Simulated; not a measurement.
# MoS2: the cost of one run

Computed with an electronic-structure code (DFT PBE+D3(BJ), scalar-relativistic, plane waves, PAW, unless a step's input says otherwise).

16 further runs of the same task are left out: 1 that didn't finish, 15 set aside as unsound or not needed.

### 1 The structure to begin with

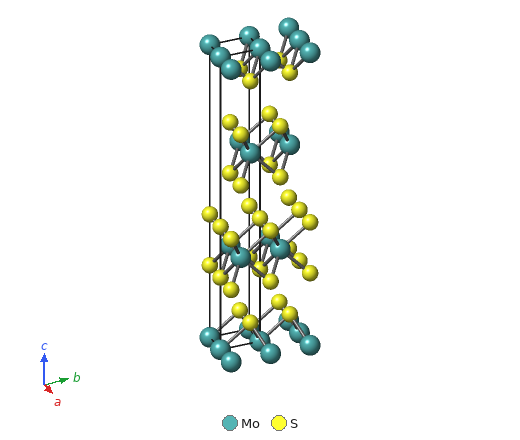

The starting structure, seen slightly off an axis (molybdenum teal, sulfur yellow). 2×2×1 cells are drawn. Atoms on the faces are drawn again on the opposite ones. The cell drawn here is the conventional one.

As a file:

```cif
data_structure
_symmetry_space_group_name_H-M 'P 1'
_symmetry_Int_Tables_number 1
_cell_length_a 6.2681
_cell_length_b 6.2681
_cell_length_c 6.2681
_cell_angle_alpha 29.135
_cell_angle_beta 29.135
_cell_angle_gamma 29.135
_cell_volume 51.64
loop_
_atom_site_label
_atom_site_type_symbol
_atom_site_fract_x
_atom_site_fract_y
_atom_site_fract_z
_atom_site_occupancy
Mo1 Mo 0.00002 0.00002 0.00002 1
S1 S 0.75354 0.75354 0.75354 1
S2 S 0.57975 0.57975 0.57975 1
```

It is the result of an earlier relaxation at this level (volume 17.21 Å³/atom; gap on the mesh: 0.79 eV).

### 2 What is varied

The energy is mapped over volume and the cell's shape.

First coordinate, volume per atom: 7 values from 14.46 to 19.97 Å³. Second coordinate, c/a of the conventional cell: 7 values from 4.757 to 6.846.

Nothing else is relaxed (fractional coordinates fixed). Energies count from the relaxed crystal. Points are written as (first, second).

### 3 The run at (16.30 Å³, 4.757)

Input file input.yaml:

```yaml
crystal:
  lattice:
    - [1.6448269328, 0.9496412724, 5.2164041346]
    - [-1.6448269328, 0.9496412724, 5.2164041346]
    - [0.0, -1.8992825448, 5.2164041346]
  atoms:
    - { symbol: Mo, position: [1.72156e-05, 1.72156e-05, 1.72156e-05] }
    - { symbol: S, position: [0.7535368444, 0.7535368444, 0.7535368444] }
    - { symbol: S, position: [0.57974594, 0.57974594, 0.57974594] }
basis:
  ecutwfc: 420
kpoints:
  mp_grid: { grid: [12, 12, 12] }
hamiltonian:
  xc: pbe
  pseudopotentials: { kind: paw, paw: { folder: soft_1 } }
  dispersion: d3bj
scf:
  occupations: { method: gaussian, width: 0.05 }
output:
  forces: true
  stress: true
  eigenvalues: true
```

Started as:

```
dft run input.yaml --threads 1 --pin off --max-ram 2048MiB --backend cpu --events-out ev --progress --plain --runs-dir out
```

What time and memory should one allow on 1 thread of Arm Neoverse V1, shared host?

About 15 s, with a peak of 0.43 GiB.
